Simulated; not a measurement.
Run report: SiH$_{3}$F, geometry relaxation

- system: SiH$_{3}$F
- method: RKS PBE0-D4/def2-TZVP

Figures and captions count atoms from 1; the log counts them from 0 in places.

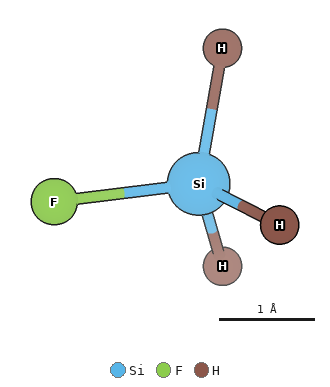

Figure 1. The starting structure (ball-and-stick view, seen at a tilt). Bond lengths as drawn: F–Si 1.61 Å and H–Si 1.48 to 1.49 Å.

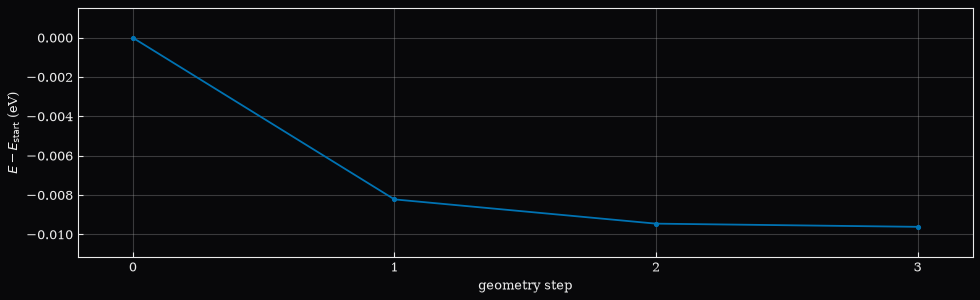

Figure 2. Progress of the relaxation, step by step (the first geometry is step 0 here and step 1 in the log).

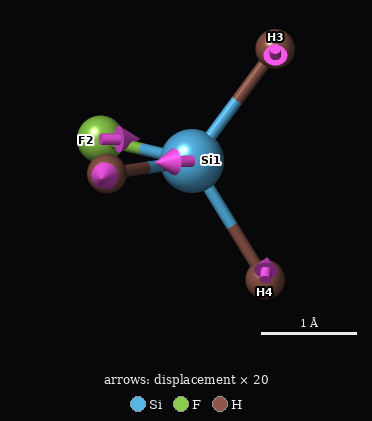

Figure 3. The starting structure with the displacements as pink arrows, magnified 20 times (ball-and-stick view, seen at a tilt). The two geometries are laid on each other by the best rigid fit. Si1 moves most after the best rigid fit: 0.023 Å. Largest moves by element: Si 0.023 Å, F 0.023 Å, H 0.020 Å. Distances before and after: Si1–F2 1.607 → 1.600 Å, Si1–H5 1.486 → 1.482 Å. Among the angles that change: F2–Si1–H5 106.0° → 108.3°. Over 3 geometry steps the energy falls by 0.010 eV. Largest force component: 0.47 eV/Å at the start, 0.0025 eV/Å at the end. (Atoms are counted from 1 in the order of the input.)

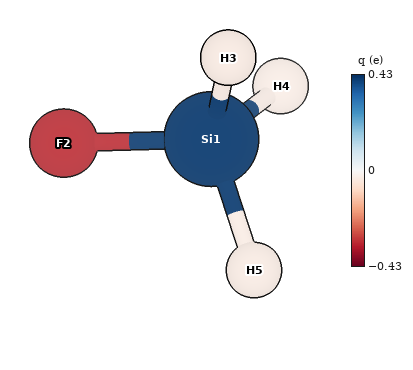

Figure 4. Mulliken charges, as the colour of each atom (ball-and-stick view, seen at a tilt; atoms are numbered from 1 in the order of the input; Mulliken charges depend strongly on the basis). By element: Si +0.41, F −0.32 and H −0.03 e.

These pictures come from the run below.

### The input
```yaml
crystal:
  periodic: [false, false, false]
  atoms:
    - {symbol: Si, position_ang: [0.113264, -0.069718, 1.638180]}
    - {symbol: F, position_ang: [0.095072, 1.277245, 0.761417]}
    - {symbol: H, position_ang: [1.289579, -0.884262, 1.265663]}
    - {symbol: H, position_ang: [-1.158836, -0.798802, 1.448309]}
    - {symbol: H, position_ang: [0.234176, 0.364883, 3.053860]}
basis:
  gaussian: {orbitals: def2-TZVP}
hamiltonian: {xc: pbe0, dispersion: d4}
relax: {f_tol: 0.005, max_steps: 200}
```

Launched with:
```bash
dft run in.yaml --threads 4 --pin off --events-out ev --progress --plain --max-ram 9574MiB
```

### The program's output
```
Functional definition: PBE0
  name "PBE0"
  cite "Adamo & Barone, J. Chem. Phys. 110, 6158 (1999) doi:10.1063/1.478522"
  cite "Perdew, Burke & Ernzerhof, Phys. Rev. Lett. 77, 3865 (1996) doi:10.1103/PhysRevLett.77.3865"
  parent pbe
  parameter a = 0.25
  parameter kappa = 0.804
  parameter beta = 0.06672455060314922
  exchange = (1 - a)*pbe_x(kappa = kappa, mu = beta*pi^2/3) + a*exact_x
  correlation = pbe_c(beta = beta)
556 factors; their error is unknown
mean field evaluation 1: about -10638.8611 eV, gradient 3.0e1 eV
mean field evaluation 2: about -10637.2274 eV, gradient 4.7e1 eV
mean field evaluation 4: about -10640.0956 eV, gradient 4.5e-1 eV
mean field evaluation 8: about -10640.1401 eV, gradient 3.5e-3 eV
mean field -10640.14008244 eV, -391.0179358835 hartree, gradient 4.4e-5 eV, S^2 0.000000; 0 other end points of the search recorded, 0 dependent functions left out
the calculation of the forces begins
reference -10640.14010681 eV, -391.0179367791 hartree; 13, 13 occupied and 73, 73 virtual orbitals, 556 factors
relax step   1: F+E_penalty+E_count = -10640.17851072 eV  Δ(F+E_penalty+E_count) = +0.000e0 eV  max|allowed force component| = 4.722e-1 eV/Å  Δτ_max = 0.0000 Å  (20 SCF iters, accepted)
these checks for a lower state are left out or cut short: starts, cluster_reference, orbital_swaps, neighbouring_geometries, increment
556 factors; their error is unknown
mean field evaluation 16: about -10640.1483 eV, gradient 2.5e-5 eV
mean field -10640.14829291 eV, -391.0182376129 hartree, gradient 2.0e-5 eV, S^2 0.000000; 0 other end points of the search recorded, 0 dependent functions left out
the calculation of the forces begins
reference -10640.14831730 eV, -391.0182385091 hartree; 13, 13 occupied and 73, 73 virtual orbitals, 556 factors
relax step   2: F+E_penalty+E_count = -10640.18672839 eV  Δ(F+E_penalty+E_count) = -8.218e-3 eV  max|allowed force component| = 1.368e-1 eV/Å  Δτ_max = 0.0280 Å  (23 SCF iters, accepted)
these checks for a lower state are left out or cut short: starts, cluster_reference, orbital_swaps, neighbouring_geometries, increment
556 factors; their error is unknown
mean field -10640.14951851 eV, -391.0182826529 hartree, gradient 1.8e-5 eV, S^2 0.000000; 0 other end points of the search recorded, 0 dependent functions left out
the calculation of the forces begins
reference -10640.14954287 eV, -391.0182835480 hartree; 13, 13 occupied and 73, 73 virtual orbitals, 556 factors
relax step   3: F+E_penalty+E_count = -10640.18796111 eV  Δ(F+E_penalty+E_count) = -1.233e-3 eV  max|allowed force component| = 5.317e-2 eV/Å  Δτ_max = 0.0119 Å  (25 SCF iters, accepted)
these checks for a lower state are left out or cut short: starts, cluster_reference, orbital_swaps, neighbouring_geometries, increment
556 factors; their error is unknown
mean field evaluation 32: about -10640.1497 eV, gradient 2.7e-5 eV
mean field -10640.14967734 eV, -391.0182884896 hartree, gradient 2.7e-5 eV, S^2 0.000000; 0 other end points of the search recorded, 0 dependent functions left out
the calculation of the forces begins
reference -10640.14970170 eV, -391.0182893850 hartree; 13, 13 occupied and 73, 73 virtual orbitals, 556 factors
relax step   4: F+E_penalty+E_count = -10640.18812329 eV  Δ(F+E_penalty+E_count) = -1.622e-4 eV  max|allowed force component| = 2.517e-3 eV/Å  Δτ_max = 0.0020 Å  (19 SCF iters, accepted)
556 factors; their error is unknown
mean field -10640.14967734 eV, -391.0182884896 hartree, gradient 2.7e-5 eV, S^2 0.000000; 1 other end points of the search recorded, 0 dependent functions left out
the calculation of the forces begins
reference -10640.14970170 eV, -391.0182893850 hartree; 13, 13 occupied and 73, 73 virtual orbitals, 556 factors
Total energy: -10640.18814765 eV, -391.0197022478 hartree
Atom 0 at     0.115205    -0.055403     1.656502 Å, force    -0.000018     0.002517    -0.001468 eV/Å
Atom 1 at     0.093280     1.260159     0.746286 Å, force    -0.000035    -0.000430    -0.000236 eV/Å
Atom 2 at     1.278599    -0.880462     1.255023 Å, force     0.001227    -0.000896    -0.000083 eV/Å
Atom 3 at    -1.149280    -0.795614     1.436143 Å, force    -0.001288    -0.000808     0.000101 eV/Å
Atom 4 at     0.235451     0.360665     3.073474 Å, force     0.000114    -0.000384     0.001686 eV/Å
Dipole moment:     0.003622    -0.217403     0.150397 e Å
```

### Trajectory as extended XYZ (Å, eV, eV/Å), 4 frames, from step=1 to step=4
```
5
Properties=species:S:1:pos:R:3:forces:R:3 step=1 energy=-10640.17851
Si    0.1133   -0.0697    1.6382    0.0385   0.4722   0.2716
F     0.0951    1.2772    0.7614   -0.0116  -0.2929  -0.0117
H     1.2896   -0.8843    1.2657   -0.0103  -0.0445  -0.1170
H    -1.1588   -0.7988    1.4483   -0.0111  -0.0443  -0.1171
H     0.2342    0.3649    3.0539   -0.0055  -0.0904  -0.0258
5
Properties=species:S:1:pos:R:3:forces:R:3 step=2 energy=-10640.18673
Si    0.1156   -0.0545    1.6616   -0.0049   0.1228  -0.1257
F     0.0935    1.2646    0.7474    0.0026  -0.1368   0.0995
H     1.2695   -0.8870    1.2501    0.0409   0.0212   0.0284
H    -1.1415   -0.8028    1.4300   -0.0349   0.0237   0.0338
H     0.2361    0.3691    3.0783   -0.0036  -0.0309  -0.0360
5
Properties=species:S:1:pos:R:3:forces:R:3 step=3 energy=-10640.18796
Si    0.1152   -0.0551    1.6564    0.0004  -0.0254   0.0164
F     0.0933    1.2589    0.7471   -0.0009   0.0532  -0.0366
H     1.2769   -0.8796    1.2556    0.0292  -0.0198  -0.0093
H    -1.1475   -0.7948    1.4365   -0.0316  -0.0177  -0.0047
H     0.2353    0.3600    3.0718    0.0029   0.0097   0.0342
5
Properties=species:S:1:pos:R:3:forces:R:3 step=4 energy=-10640.18812
Si    0.1152   -0.0554    1.6565    0.0000   0.0025  -0.0015
F     0.0933    1.2602    0.7463    0.0000  -0.0004  -0.0002
H     1.2786   -0.8805    1.2550    0.0012  -0.0009  -0.0001
H    -1.1493   -0.7956    1.4361   -0.0013  -0.0008   0.0001
H     0.2355    0.3607    3.0735    0.0001  -0.0004   0.0017
```

### Summary

| quantity | value |
| --- | --- |
| outcome | converged |
| total energy | −10640.1881 eV |
| mean-field energy | −10640.1497 eV |
| dispersion energy | −0.0384 eV |
| SCF solution under orbital rotations | stable |
| largest force (length of the vector) at the end | 0.003 eV/Å |
| dipole moment | 1.27 D |
| hardware | 4 threads of Arm Neoverse V1, 23 GiB of memory available, shared host |
| wall time | 2.1 s (CPU time 7 s) |
| peak memory | 0.53 GiB |
